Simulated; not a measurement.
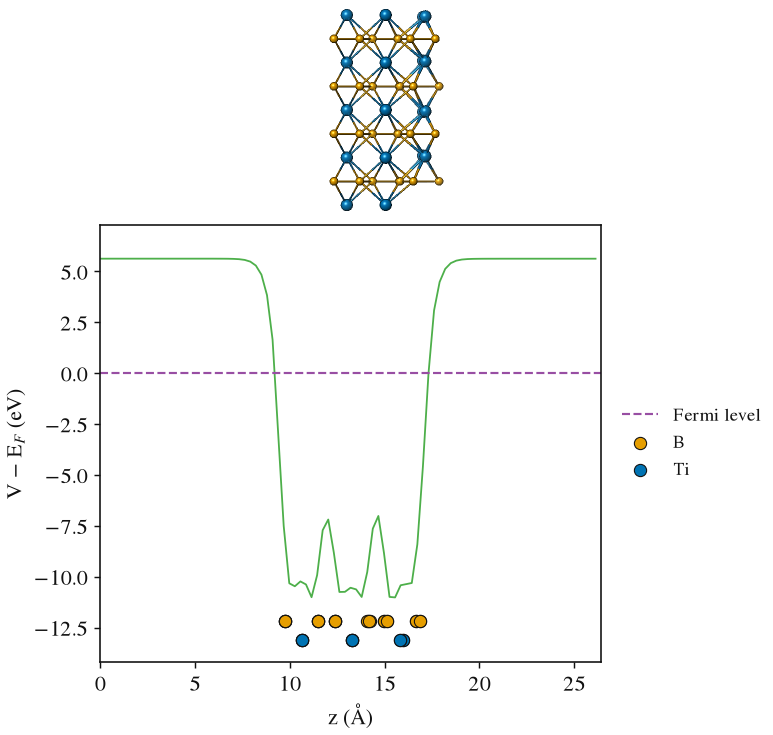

Describe the figure.

Plane-averaged electrostatic potential energy of an electron across the slab; circles at the bottom mark the heights of the atoms. The structure is drawn too. System: a (100) slab cut from TiB₂ (P6/mmm), ended by B planes, 36 atoms in the cell, the slab at its places in the relaxed adsorbed structure. DFT PBE, scalar-relativistic, plane waves, PAW, no spin polarisation, 3×3×1 k mesh, 420 eV cutoff.

The work function is 5.63 eV, the same on both faces. The two vacuum levels agree, so the slab has no net dipole along its normal. The outermost atoms are 7.1 Å apart, which leaves 19.3 Å of vacuum in a cell 26.4 Å high.

The atoms aren't at rest in this cell (largest force 1.5 eV/Å), so the relaxed material can differ.

Timing: the PBE single point behind this (36 atoms in its input) took 21 s of wall time on 4 threads of Intel Xeon Platinum 8259CL (Skylake/Cascade Lake), with a peak memory of 2.9 GiB. The host was shared with other jobs. The program was a development build.
